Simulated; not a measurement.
**AlPH₄ (triplet): PBE, revPBE, r2SCAN, PBE0, B3LYP, r2SCAN0 over vertical spin and charge gaps and displaced geometries, cc-pVDZ**

How well do these functionals follow the top wave-function level for AlPH₄ (triplet) over vertical spin and charge gaps and displaced geometries?

The runs use an electronic-structure code, Gaussian basis; cc-pVDZ, all electrons in the functionals.

To be run: PBE, revPBE, r2SCAN, PBE0, B3LYP, r2SCAN0, at charge 0, triplet; charge 0, singlet; charge 0, quintet; charge 1, doublet; charge 1, quartet; displaced geometry v1; displaced geometry v2 (not every functional at every point).

21 further runs of the same task are left out: 1 for a known fault of the program, 7 that didn't finish, 13 set aside as unsound or not needed. Runs told in other sessions of the task aren't counted.

### Step 1. The system

The geometry is a PBE0/def2-TZVP stationary point (not a proven minimum).

6 atoms, charge 0, spin multiplicity 3.

Atoms are counted from 1 here; the program's logs count them from 0.

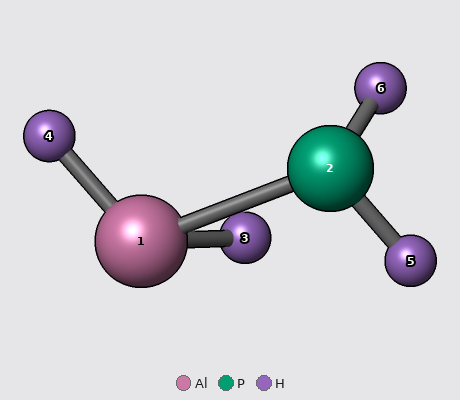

The structure; aluminium pink, phosphorus teal, hydrogen purple; atoms are numbered from 1 in the order of the file.

Geometry (Å):

```
Al    0.0356   -0.0994    1.3142
P     0.0564    0.1018   -1.1219
H    -1.2119   -0.9034    0.5578
H    -0.3793    1.2940    1.9704
H     0.1474   -1.2243   -1.6037
H    -1.2409    0.3657   -1.6279
```

No dispersion term is added. B3LYP takes the VWN-RPA correlation.

The geometry shown and the zero of energy belong to the point charge 0, triplet. The yardstick, UCCSDT(Q), and other wave-function levels (R restricted, U unrestricted, valence and pair active spaces) come from earlier runs.

### Step 2. PBE, charge 0, triplet

Contents of in.yaml:

```yaml
crystal:
  periodic: [false, false, false]
  atoms:
    - {symbol: Al, position_ang: [0.035572, -0.099368, 1.314200]}
    - {symbol: P, position_ang: [0.056378, 0.101792, -1.121922]}
    - {symbol: H, position_ang: [-1.211925, -0.903411, 0.557786]}
    - {symbol: H, position_ang: [-0.379300, 1.294008, 1.970397]}
    - {symbol: H, position_ang: [0.147375, -1.224328, -1.603666]}
    - {symbol: H, position_ang: [-1.240858, 0.365653, -1.627923]}
basis:
  gaussian: {orbitals: cc-pVDZ}
magnetization: {spin_polarized: true, initial_magnetization: 2}
hamiltonian: {xc: {name: PBE}}
output: {orbitals: {seedname: orbitals}}
```

Launch:

```bash
$ dft run in.yaml --threads 1 --pin off --events-out ev --progress --plain --max-ram 2393MiB
```

Log:

```text
Functional definition: PBE
  name "PBE"
  cite "Perdew, Burke & Ernzerhof, Phys. Rev. Lett. 77, 3865 (1996) doi:10.1103/PhysRevLett.77.3865"
  parent pbe
  parameter kappa = 0.804
  parameter beta = 0.06672455060314922
  exchange = pbe_x(kappa = kappa, mu = beta*pi^2/3)
  correlation = pbe_c(beta = beta)
747 factors; their error is unknown
mean field evaluation 1: about -15938.4685 eV, gradient 1.1e1 eV
mean field evaluation 2: about -15938.5291 eV, gradient 1.0e1 eV
mean field evaluation 4: about -15939.6453 eV, gradient 1.1e0 eV
mean field evaluation 8: about -15939.6232 eV, gradient 1.4e-2 eV
mean field -15939.62319031 eV, -585.7703479793 hartree, gradient 4.0e-5 eV, S^2 2.003549; 0 other end points of the search recorded, 0 dependent functions left out
reference -15939.62322899 eV, -585.7703494008 hartree; 17, 15 occupied and 39, 41 virtual orbitals, 747 factors
Total energy: -15939.62322899 eV, -585.7703494008 hartree
```

Wall time 1.4 s (1 thread of Arm Neoverse V2, shared host).

From the report: ⟨S²⟩ of the determinant 2.004 (pure triplet: 2.00).

### Step 3. PBE, charge 0, singlet

Edit in.yaml of step 2 so:

```diff
@@ -11,3 +11,3 @@
   gaussian: {orbitals: cc-pVDZ}
-magnetization: {spin_polarized: true, initial_magnetization: 2}
+magnetization: {spin_polarized: true, initial_magnetization: 0}
 hamiltonian: {xc: {name: PBE}}
```

Same command.

Log, shortened:

```text
Functional definition: PBE
  name "PBE"
  cite "Perdew, Burke & Ernzerhof, Phys. Rev. Lett. 77, 3865 (1996) doi:10.1103/PhysRevLett.77.3865"
  parent pbe
[...]
747 factors; their error is unknown
[...]
mean field -15939.62113200 eV, -585.7702723379 hartree, gradient 2.1e-5 eV, S^2 0.823361; 8 other end points of the search recorded, 0 dependent functions left out
reference -15939.62116938 eV, -585.7702737113 hartree; 16, 16 occupied and 40, 40 virtual orbitals, 747 factors
Total energy: -15939.62116938 eV, -585.7702737113 hartree
```

It took 4.9 s on 1 thread of Arm Neoverse V2, shared host.

From the report: ⟨S²⟩ of the determinant 0.823 (pure singlet: 0.00). The determinant of PBE (⟨S²⟩ 0.82) is far from a pure spin state, so its energy mixes those of several spin states; that is harmless only where they are near-degenerate.

From charge 0, triplet: +0.002 eV.

### Step 4. PBE, charge 0, quintet

Edit in.yaml of step 3 so:

```diff
@@ -11,3 +11,3 @@
   gaussian: {orbitals: cc-pVDZ}
-magnetization: {spin_polarized: true, initial_magnetization: 0}
+magnetization: {spin_polarized: true, initial_magnetization: 4}
 hamiltonian: {xc: {name: PBE}}
```

The command is unchanged.

Log, shortened:

```text
Functional definition: PBE
  name "PBE"
  cite "Perdew, Burke & Ernzerhof, Phys. Rev. Lett. 77, 3865 (1996) doi:10.1103/PhysRevLett.77.3865"
  parent pbe
[...]
747 factors; their error is unknown
[...]
mean field -15933.44042869 eV, -585.5431356804 hartree, gradient 1.7e-6 eV, S^2 6.007678; 16 other end points of the search recorded, 0 dependent functions left out
reference -15933.44047115 eV, -585.5431372408 hartree; 18, 14 occupied and 38, 42 virtual orbitals, 747 factors
Total energy: -15933.44047115 eV, -585.5431372408 hartree
```

Run time: 11 s. Hardware: 1 thread of Arm Neoverse V2, shared host.

From the report: ⟨S²⟩ of the determinant 6.008 (pure quintet: 6.00).

From charge 0, triplet: +6.183 eV.

### Step 5. PBE, charge 1, doublet

Edit in.yaml of step 4 so:

```diff
@@ -11,3 +11,4 @@
   gaussian: {orbitals: cc-pVDZ}
-magnetization: {spin_polarized: true, initial_magnetization: 4}
+total_charge: 1
+magnetization: {spin_polarized: true, initial_magnetization: 1}
 hamiltonian: {xc: {name: PBE}}
```

Launched as before.

Log, shortened:

```text
Functional definition: PBE
  name "PBE"
  cite "Perdew, Burke & Ernzerhof, Phys. Rev. Lett. 77, 3865 (1996) doi:10.1103/PhysRevLett.77.3865"
  parent pbe
[...]
747 factors; their error is unknown
[...]
mean field -15932.17542065 eV, -585.4966474924 hartree, gradient 4.5e-5 eV, S^2 0.754177; 3 other end points of the search recorded, 0 dependent functions left out
reference -15932.17546028 eV, -585.4966489488 hartree; 16, 15 occupied and 40, 41 virtual orbitals, 747 factors
Total energy: -15932.17546028 eV, -585.4966489488 hartree
```

Run time: 2.3 s. Hardware: 1 thread of Arm Neoverse V2, shared host.

From the report: ⟨S²⟩ of the determinant 0.754 (pure doublet: 0.75).

From charge 0, triplet: +7.448 eV.

### Step 6. PBE, charge 1, quartet

Edit in.yaml of step 5 so:

```diff
@@ -12,3 +12,3 @@
 total_charge: 1
-magnetization: {spin_polarized: true, initial_magnetization: 1}
+magnetization: {spin_polarized: true, initial_magnetization: 3}
 hamiltonian: {xc: {name: PBE}}
```

Launched as before.

Log, shortened:

```text
Functional definition: PBE
  name "PBE"
  cite "Perdew, Burke & Ernzerhof, Phys. Rev. Lett. 77, 3865 (1996) doi:10.1103/PhysRevLett.77.3865"
  parent pbe
[...]
747 factors; their error is unknown
[...]
mean field -15929.23040571 eV, -585.3884201895 hartree, gradient 4.2e-5 eV, S^2 3.757356; 3 other end points of the search recorded, 0 dependent functions left out
reference -15929.23044725 eV, -585.3884217164 hartree; 17, 14 occupied and 39, 42 virtual orbitals, 747 factors
Total energy: -15929.23044725 eV, -585.3884217164 hartree
```

Wall time 2.7 s (1 thread of Arm Neoverse V2, shared host).

From the report: ⟨S²⟩ of the determinant 3.757 (pure quartet: 3.75).

From charge 0, triplet: +10.393 eV.

### Step 7. PBE, displaced geometry v1

Contents of in.yaml:

```yaml
crystal:
  periodic: [false, false, false]
  atoms:
    - {symbol: Al, position_ang: [0.038279, -0.091360, 1.322886]}
    - {symbol: P, position_ang: [0.058252, 0.093658, -1.124389]}
    - {symbol: H, position_ang: [-1.162087, -0.852235, 0.512706]}
    - {symbol: H, position_ang: [-0.432239, 1.282370, 1.955119]}
    - {symbol: H, position_ang: [0.052051, -1.219787, -1.670433]}
    - {symbol: H, position_ang: [-1.272471, 0.357175, -1.657506]}
basis:
  gaussian: {orbitals: cc-pVDZ}
magnetization: {spin_polarized: true, initial_magnetization: 2}
hamiltonian: {xc: {name: PBE}}
output: {orbitals: {seedname: orbitals}}
```

Same command.

Log, shortened:

```text
Functional definition: PBE
  name "PBE"
  cite "Perdew, Burke & Ernzerhof, Phys. Rev. Lett. 77, 3865 (1996) doi:10.1103/PhysRevLett.77.3865"
  parent pbe
[...]
747 factors; their error is unknown
[...]
mean field -15939.59622011 eV, -585.7693568428 hartree, gradient 4.3e-5 eV, S^2 2.003505; 0 other end points of the search recorded, 0 dependent functions left out
reference -15939.59625852 eV, -585.7693582543 hartree; 17, 15 occupied and 39, 41 virtual orbitals, 747 factors
Total energy: -15939.59625852 eV, -585.7693582543 hartree
```

Run time: 1.4 s. Hardware: 1 thread of Arm Neoverse V2, shared host.

From the report: ⟨S²⟩ of the determinant 2.004 (pure triplet: 2.00).

From charge 0, triplet: +0.027 eV.

### Step 8. PBE, displaced geometry v2

Contents of in.yaml:

```yaml
crystal:
  periodic: [false, false, false]
  atoms:
    - {symbol: Al, position_ang: [0.120823, -0.098999, 1.310334]}
    - {symbol: P, position_ang: [-0.023245, 0.110535, -1.114195]}
    - {symbol: H, position_ang: [-1.214928, -0.927092, 0.557333]}
    - {symbol: H, position_ang: [-0.299194, 1.215058, 1.988158]}
    - {symbol: H, position_ang: [0.124422, -1.322412, -1.688788]}
    - {symbol: H, position_ang: [-1.130281, 0.287833, -1.694079]}
basis:
  gaussian: {orbitals: cc-pVDZ}
magnetization: {spin_polarized: true, initial_magnetization: 2}
hamiltonian: {xc: {name: PBE}}
output: {orbitals: {seedname: orbitals}}
```

The command is unchanged.

Log, shortened:

```text
Functional definition: PBE
  name "PBE"
  cite "Perdew, Burke & Ernzerhof, Phys. Rev. Lett. 77, 3865 (1996) doi:10.1103/PhysRevLett.77.3865"
  parent pbe
[...]
747 factors; their error is unknown
[...]
mean field -15939.01241531 eV, -585.7479024121 hartree, gradient 3.2e-5 eV, S^2 2.003580; 0 other end points of the search recorded, 0 dependent functions left out
reference -15939.01245406 eV, -585.7479038360 hartree; 17, 15 occupied and 39, 41 virtual orbitals, 747 factors
Total energy: -15939.01245406 eV, -585.7479038360 hartree
```

Run time: 1.4 s. Hardware: 1 thread of Arm Neoverse V2, shared host.

From the report: ⟨S²⟩ of the determinant 2.004 (pure triplet: 2.00).

From charge 0, triplet: +0.611 eV.

### Step 9. revPBE, charge 0, triplet

Contents of in.yaml:

```yaml
crystal:
  periodic: [false, false, false]
  atoms:
    - {symbol: Al, position_ang: [0.035572, -0.099368, 1.314200]}
    - {symbol: P, position_ang: [0.056378, 0.101792, -1.121922]}
    - {symbol: H, position_ang: [-1.211925, -0.903411, 0.557786]}
    - {symbol: H, position_ang: [-0.379300, 1.294008, 1.970397]}
    - {symbol: H, position_ang: [0.147375, -1.224328, -1.603666]}
    - {symbol: H, position_ang: [-1.240858, 0.365653, -1.627923]}
basis:
  gaussian: {orbitals: cc-pVDZ}
magnetization: {spin_polarized: true, initial_magnetization: 2}
hamiltonian: {xc: {name: revPBE}}
```

Launched as before.

Log, shortened:

```text
Functional definition: revPBE
  name "revPBE"
  cite "Zhang & Yang, Phys. Rev. Lett. 80, 890 (1998) doi:10.1103/PhysRevLett.80.890"
  cite "Perdew, Burke & Ernzerhof, Phys. Rev. Lett. 77, 3865 (1996) doi:10.1103/PhysRevLett.77.3865"
[...]
747 factors; their error is unknown
[...]
mean field -15944.85573394 eV, -585.9626404108 hartree, gradient 8.2e-5 eV, S^2 2.004042; 0 other end points of the search recorded, 0 dependent functions left out
reference -15944.85578215 eV, -585.9626421824 hartree; 17, 15 occupied and 39, 41 virtual orbitals, 747 factors
Total energy: -15944.85578215 eV, -585.9626421824 hartree
```

Run time: 1.4 s. Hardware: 1 thread of Arm Neoverse V2, shared host.

From the report: ⟨S²⟩ of the determinant 2.004 (pure triplet: 2.00).

### Step 10. revPBE, charge 0, quintet

Edit in.yaml of step 9 so:

```diff
@@ -11,3 +11,3 @@
   gaussian: {orbitals: cc-pVDZ}
-magnetization: {spin_polarized: true, initial_magnetization: 2}
+magnetization: {spin_polarized: true, initial_magnetization: 4}
 hamiltonian: {xc: {name: revPBE}}
```

Launched as before.

Log, shortened:

```text
Functional definition: revPBE
  name "revPBE"
  cite "Zhang & Yang, Phys. Rev. Lett. 80, 890 (1998) doi:10.1103/PhysRevLett.80.890"
  cite "Perdew, Burke & Ernzerhof, Phys. Rev. Lett. 77, 3865 (1996) doi:10.1103/PhysRevLett.77.3865"
[...]
747 factors; their error is unknown
[...]
mean field -15938.65624204 eV, -585.7348132856 hartree, gradient 8.6e-6 eV, S^2 6.007798; 18 other end points of the search recorded, 0 dependent functions left out
reference -15938.65629479 eV, -585.7348152242 hartree; 18, 14 occupied and 38, 42 virtual orbitals, 747 factors
Total energy: -15938.65629479 eV, -585.7348152242 hartree
```

Run time: 9 s. Hardware: 1 thread of Arm Neoverse V2, shared host.

From the report: ⟨S²⟩ of the determinant 6.008 (pure quintet: 6.00).

From charge 0, triplet: +6.199 eV.

### Step 11. revPBE, displaced geometry v2

Contents of in.yaml:

```yaml
crystal:
  periodic: [false, false, false]
  atoms:
    - {symbol: Al, position_ang: [0.120823, -0.098999, 1.310334]}
    - {symbol: P, position_ang: [-0.023245, 0.110535, -1.114195]}
    - {symbol: H, position_ang: [-1.214928, -0.927092, 0.557333]}
    - {symbol: H, position_ang: [-0.299194, 1.215058, 1.988158]}
    - {symbol: H, position_ang: [0.124422, -1.322412, -1.688788]}
    - {symbol: H, position_ang: [-1.130281, 0.287833, -1.694079]}
basis:
  gaussian: {orbitals: cc-pVDZ}
magnetization: {spin_polarized: true, initial_magnetization: 2}
hamiltonian: {xc: {name: revPBE}}
```

The command is unchanged.

Log, shortened:

```text
Functional definition: revPBE
  name "revPBE"
  cite "Zhang & Yang, Phys. Rev. Lett. 80, 890 (1998) doi:10.1103/PhysRevLett.80.890"
  cite "Perdew, Burke & Ernzerhof, Phys. Rev. Lett. 77, 3865 (1996) doi:10.1103/PhysRevLett.77.3865"
[...]
747 factors; their error is unknown
[...]
mean field -15944.24271460 eV, -585.9401123656 hartree, gradient 3.6e-5 eV, S^2 2.004075; 0 other end points of the search recorded, 0 dependent functions left out
reference -15944.24276288 eV, -585.9401141400 hartree; 17, 15 occupied and 39, 41 virtual orbitals, 747 factors
Total energy: -15944.24276288 eV, -585.9401141400 hartree
```

Run time: 1.4 s. Hardware: 1 thread of Arm Neoverse V2, shared host.

From the report: ⟨S²⟩ of the determinant 2.004 (pure triplet: 2.00).

From charge 0, triplet: +0.613 eV.

### Step 12. r2SCAN, charge 0, triplet

Contents of in.yaml:

```yaml
crystal:
  periodic: [false, false, false]
  atoms:
    - {symbol: Al, position_ang: [0.035572, -0.099368, 1.314200]}
    - {symbol: P, position_ang: [0.056378, 0.101792, -1.121922]}
    - {symbol: H, position_ang: [-1.211925, -0.903411, 0.557786]}
    - {symbol: H, position_ang: [-0.379300, 1.294008, 1.970397]}
    - {symbol: H, position_ang: [0.147375, -1.224328, -1.603666]}
    - {symbol: H, position_ang: [-1.240858, 0.365653, -1.627923]}
basis:
  gaussian: {orbitals: cc-pVDZ}
magnetization: {spin_polarized: true, initial_magnetization: 2}
hamiltonian: {xc: {name: r2SCAN}}
```

The command is unchanged.

Log, shortened:

```text
Functional definition: r2SCAN
  name "r2SCAN"
  cite "Furness, Kaplan, Ning, Perdew & Sun, J. Phys. Chem. Lett. 11, 8208 (2020) doi:10.1021/acs.jpclett.0c02405"
  cite "Furness, Kaplan, Ning, Perdew & Sun, J. Phys. Chem. Lett. 11, 9248 (2020) doi:10.1021/acs.jpclett.0c03077"
  parent r2scan
[...]
747 factors; their error is unknown
[...]
mean field -15946.50470912 eV, -586.0232391309 hartree, gradient 5.7e-5 eV, S^2 2.007838; 0 other end points of the search recorded, 0 dependent functions left out
reference -15946.50472337 eV, -586.0232396546 hartree; 17, 15 occupied and 39, 41 virtual orbitals, 747 factors
Total energy: -15946.50472337 eV, -586.0232396546 hartree
```

Wall time 4.1 s (1 thread of Arm Neoverse V2, shared host).

From the report: ⟨S²⟩ of the determinant 2.008 (pure triplet: 2.00).

### Step 13. r2SCAN, charge 0, singlet

Edit in.yaml of step 12 so:

```diff
@@ -11,3 +11,3 @@
   gaussian: {orbitals: cc-pVDZ}
-magnetization: {spin_polarized: true, initial_magnetization: 2}
+magnetization: {spin_polarized: true, initial_magnetization: 0}
 hamiltonian: {xc: {name: r2SCAN}}
```

Launched as before.

Log, shortened:

```text
Functional definition: r2SCAN
  name "r2SCAN"
  cite "Furness, Kaplan, Ning, Perdew & Sun, J. Phys. Chem. Lett. 11, 8208 (2020) doi:10.1021/acs.jpclett.0c02405"
  cite "Furness, Kaplan, Ning, Perdew & Sun, J. Phys. Chem. Lett. 11, 9248 (2020) doi:10.1021/acs.jpclett.0c03077"
  parent r2scan
[...]
747 factors; their error is unknown
[...]
mean field -15946.45533648 eV, -586.0214247199 hartree, gradient 2.5e-5 eV, S^2 0.916379; 6 other end points of the search recorded, 0 dependent functions left out
reference -15946.45535055 eV, -586.0214252369 hartree; 16, 16 occupied and 40, 40 virtual orbitals, 747 factors
Total energy: -15946.45535055 eV, -586.0214252369 hartree
```

Run time: 12 s. Hardware: 1 thread of Arm Neoverse V2, shared host.

From the report: ⟨S²⟩ of the determinant 0.916 (pure singlet: 0.00). The determinant of r2SCAN (⟨S²⟩ 0.92) is far from a pure spin state, so its energy mixes those of several spin states; that is harmless only where they are near-degenerate.

From charge 0, triplet: +0.049 eV.

### Step 14. r2SCAN, charge 0, quintet

Edit in.yaml of step 13 so:

```diff
@@ -11,3 +11,3 @@
   gaussian: {orbitals: cc-pVDZ}
-magnetization: {spin_polarized: true, initial_magnetization: 0}
+magnetization: {spin_polarized: true, initial_magnetization: 4}
 hamiltonian: {xc: {name: r2SCAN}}
```

The command is unchanged.

Log, shortened:

```text
Functional definition: r2SCAN
  name "r2SCAN"
  cite "Furness, Kaplan, Ning, Perdew & Sun, J. Phys. Chem. Lett. 11, 8208 (2020) doi:10.1021/acs.jpclett.0c02405"
  cite "Furness, Kaplan, Ning, Perdew & Sun, J. Phys. Chem. Lett. 11, 9248 (2020) doi:10.1021/acs.jpclett.0c03077"
  parent r2scan
[...]
747 factors; their error is unknown
[...]
mean field -15940.29218442 eV, -585.7949330594 hartree, gradient 2.5e-6 eV, S^2 6.018179; 18 other end points of the search recorded, 0 dependent functions left out
reference -15940.29219914 eV, -585.7949336002 hartree; 18, 14 occupied and 38, 42 virtual orbitals, 747 factors
Total energy: -15940.29219914 eV, -585.7949336002 hartree
```

Wall time 22 s (1 thread of Arm Neoverse V2, shared host).

From the report: ⟨S²⟩ of the determinant 6.018 (pure quintet: 6.00).

From charge 0, triplet: +6.213 eV.

### Step 15. r2SCAN, charge 1, doublet

Edit in.yaml of step 14 so:

```diff
@@ -11,3 +11,4 @@
   gaussian: {orbitals: cc-pVDZ}
-magnetization: {spin_polarized: true, initial_magnetization: 4}
+total_charge: 1
+magnetization: {spin_polarized: true, initial_magnetization: 1}
 hamiltonian: {xc: {name: r2SCAN}}
```

The command is unchanged.

Log, shortened:

```text
Functional definition: r2SCAN
  name "r2SCAN"
  cite "Furness, Kaplan, Ning, Perdew & Sun, J. Phys. Chem. Lett. 11, 8208 (2020) doi:10.1021/acs.jpclett.0c02405"
  cite "Furness, Kaplan, Ning, Perdew & Sun, J. Phys. Chem. Lett. 11, 9248 (2020) doi:10.1021/acs.jpclett.0c03077"
  parent r2scan
[...]
747 factors; their error is unknown
[...]
mean field -15938.91391588 eV, -585.7442826247 hartree, gradient 7.1e-5 eV, S^2 0.758781; 3 other end points of the search recorded, 0 dependent functions left out
reference -15938.91392984 eV, -585.7442831376 hartree; 16, 15 occupied and 40, 41 virtual orbitals, 747 factors
Total energy: -15938.91392984 eV, -585.7442831376 hartree
```

Run time: 6 s. Hardware: 1 thread of Arm Neoverse V2, shared host.

From the report: ⟨S²⟩ of the determinant 0.759 (pure doublet: 0.75).

From charge 0, triplet: +7.591 eV.

### Step 16. r2SCAN, charge 1, quartet

Edit in.yaml of step 15 so:

```diff
@@ -12,3 +12,4 @@
 total_charge: 1
-magnetization: {spin_polarized: true, initial_magnetization: 1}
+magnetization: {spin_polarized: true, initial_magnetization: 3}
 hamiltonian: {xc: {name: r2SCAN}}
+output: {forces: true}
```

The command is unchanged.

Log:

```text
Functional definition: r2SCAN
  name "r2SCAN"
  cite "Furness, Kaplan, Ning, Perdew & Sun, J. Phys. Chem. Lett. 11, 8208 (2020) doi:10.1021/acs.jpclett.0c02405"
  cite "Furness, Kaplan, Ning, Perdew & Sun, J. Phys. Chem. Lett. 11, 9248 (2020) doi:10.1021/acs.jpclett.0c03077"
  parent r2scan
  parameter k0 = 0.174
  parameter k1 = 0.065
  parameter a1 = 4.9479
  exchange = r2scan_x(k0 = k0, k1 = k1, a1 = a1)
  correlation = r2scan_c
747 factors; their error is unknown
mean field evaluation 1: about -15932.4557 eV, gradient 1.9e1 eV
mean field evaluation 2: about -15924.4735 eV, gradient 3.2e1 eV
mean field evaluation 4: about -15934.1136 eV, gradient 1.1e1 eV
mean field evaluation 8: about -15936.0829 eV, gradient 1.3e0 eV
mean field evaluation 16: about -15936.0725 eV, gradient 1.5e-2 eV
mean field evaluation 32: about -15935.9347 eV, gradient 1.9e0 eV
mean field -15936.07245310 eV, -585.6398607935 hartree, gradient 3.4e-5 eV, S^2 3.766914; 3 other end points of the search recorded, 0 dependent functions left out
the calculation of the forces begins
reference -15936.07246734 eV, -585.6398613169 hartree; 17, 14 occupied and 39, 42 virtual orbitals, 747 factors
Total energy: -15936.07246734 eV, -585.6398613169 hartree
Atom 0 at     0.035572    -0.099368     1.314200 Å, force     2.113442    -0.696864     0.727417 eV/Å
Atom 1 at     0.056378     0.101792    -1.121922 Å, force     0.101830     0.113336    -0.908488 eV/Å
Atom 2 at    -1.211925    -0.903411     0.557786 Å, force    -1.465759    -0.349048     0.371986 eV/Å
Atom 3 at    -0.379300     1.294008     1.970397 Å, force    -0.914910     0.762767     0.300749 eV/Å
Atom 4 at     0.147375    -1.224328    -1.603666 Å, force     0.241065    -0.206572    -0.173120 eV/Å
Atom 5 at    -1.240858     0.365653    -1.627923 Å, force    -0.075669     0.376381    -0.318543 eV/Å
Dipole moment:    -0.225840    -0.049178     0.133231 e Å
```

Run time: 7 s. Hardware: 1 thread of Arm Neoverse V2, shared host.

From the report: ⟨S²⟩ of the determinant 3.767 (pure quartet: 3.75).

From charge 0, triplet: +10.432 eV.

(Continued in part 2 of 3.)
